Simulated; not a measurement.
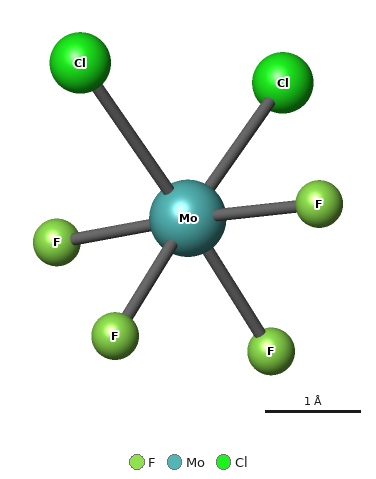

**Figure 1.** The structure (ball-and-stick view, seen at a tilt). Sticks mark near contacts.

Run report: MoCl2F4, single-point calculation

MoCl2F4, SMILES [F][Mo]([F])([F])([F])([Cl])[Cl], computed with RKS SVWN5/def2-SVP.

The geometry comes from this level: PBE0-D4/def2-TZVP. Figures and captions count atoms from 1; the log counts them from 0 in places.

The input:
```yaml
crystal:
  periodic: [false, false, false]
  atoms:
    - {symbol: F, position_ang: [-0.223694, -0.813088, 1.665135]}
    - {symbol: Mo, position_ang: [0.003871, -0.041784, 0.017820]}
    - {symbol: F, position_ang: [-1.740445, -0.421047, -0.358316]}
    - {symbol: F, position_ang: [0.457562, -1.711160, -0.588555]}
    - {symbol: F, position_ang: [1.757098, 0.241318, 0.434958]}
    - {symbol: Cl, position_ang: [-0.569424, 1.955856, 0.877462]}
    - {symbol: Cl, position_ang: [0.315023, 0.789905, -2.048504]}
basis:
  gaussian: {orbitals: def2-SVP, final_grid: {core_spheres: 8, valence_spheres: 7, degree: 23}}
hamiltonian: {xc: {name: SVWN5}}
output: {forces: true}
```

Hardware: 4 threads of Arm Neoverse V1, 23 GiB of memory available, shared host.

Command:
```bash
dft run in.yaml --threads 4 --pin off --events-out ev --progress --plain --max-ram 11315MiB
```

The program's output:
```
Functional definition: SVWN5
  name "SVWN5"
  cite "Dirac, Proc. Camb. Phil. Soc. 26, 376 (1930) doi:10.1017/S0305004100016108"
  cite "Slater, Phys. Rev. 81, 385 (1951) doi:10.1103/PhysRev.81.385"
  cite "Vosko, Wilk & Nusair, Can. J. Phys. 58, 1200 (1980) doi:10.1139/p80-159"
  exchange = slater_x
  correlation = vwn5_c
1285 factors; their error is unknown
mean field evaluation 1: about -37598.5280 eV, gradient 7.0e1 eV
mean field evaluation 2: about -37335.4583 eV, gradient 3.4e2 eV
mean field evaluation 4: about -37599.8192 eV, gradient 6.2e1 eV
mean field evaluation 8: about -37607.3167 eV, gradient 1.3e-1 eV
mean field evaluation 16: about -37607.2487 eV, gradient 7.2e-3 eV
mean field -37607.24874503 eV, -1382.0409002709 hartree, gradient 4.7e-5 eV, S^2 0.000000; 0 other end points of the search recorded, 0 dependent functions left out
the calculation of the forces begins
reference -37607.24881412 eV, -1382.0409028101 hartree; 42, 42 occupied and 81, 81 virtual orbitals, 1285 factors
Total energy: -37607.24881412 eV, -1382.0409028101 hartree
Atom 0 at    -0.223694    -0.813088     1.665135 Å, force    -0.000994    -0.009606     0.012480 eV/Å
Atom 1 at     0.003871    -0.041784     0.017820 Å, force     0.010189    -0.110159     0.046983 eV/Å
Atom 2 at    -1.740445    -0.421047    -0.358316 Å, force    -0.081531    -0.040014    -0.008724 eV/Å
Atom 3 at     0.457562    -1.711160    -0.588555 Å, force     0.003292    -0.015310    -0.001865 eV/Å
Atom 4 at     1.757098     0.241318     0.434958 Å, force     0.086007    -0.008240     0.029313 eV/Å
Atom 5 at    -0.569424     1.955856     0.877462 Å, force    -0.035446     0.127231     0.050143 eV/Å
Atom 6 at     0.315023     0.789905    -2.048504 Å, force     0.018482     0.056098    -0.128330 eV/Å
Dipole moment:    -0.024369     0.263042    -0.112186 e Å
```

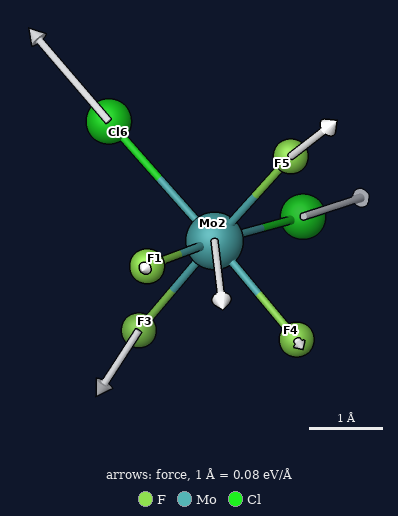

**Figure 2.** Forces on the atoms as white arrows (ball-and-stick view, seen at a tilt; atoms are numbered from 1 in the order of the input). The largest act on Cl6, Cl7 (0.14 eV/Å); Mo2 (0.12 eV/Å); F3, F5 (0.09 eV/Å). The geometry is not a stationary point of this energy.

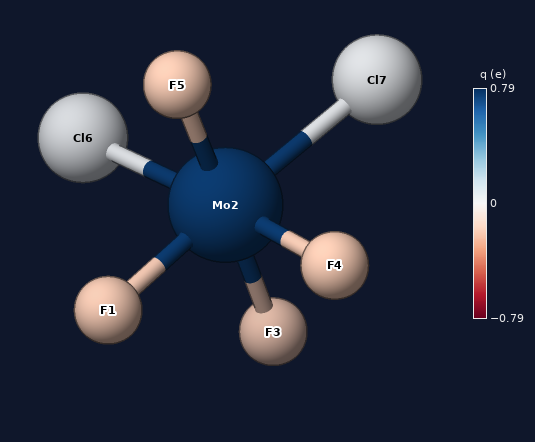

**Figure 3.** Mulliken charges, as the colour of each atom (ball-and-stick view, seen at a tilt; atoms are numbered from 1 in the order of the input; Mulliken charges depend strongly on the basis). By element: F −0.20 to −0.19, Mo +0.75 and Cl +0.01 e.

Key numbers:

```tsv
quantity	value
outcome	converged
total energy	−37607.2488 eV
SCF solution under orbital rotations	stable
largest force (length of the vector)	0.141 eV/Å
dipole moment	1.38 D
wall time	0.8 s (CPU time 2.6 s)
peak memory	0.16 GiB
```
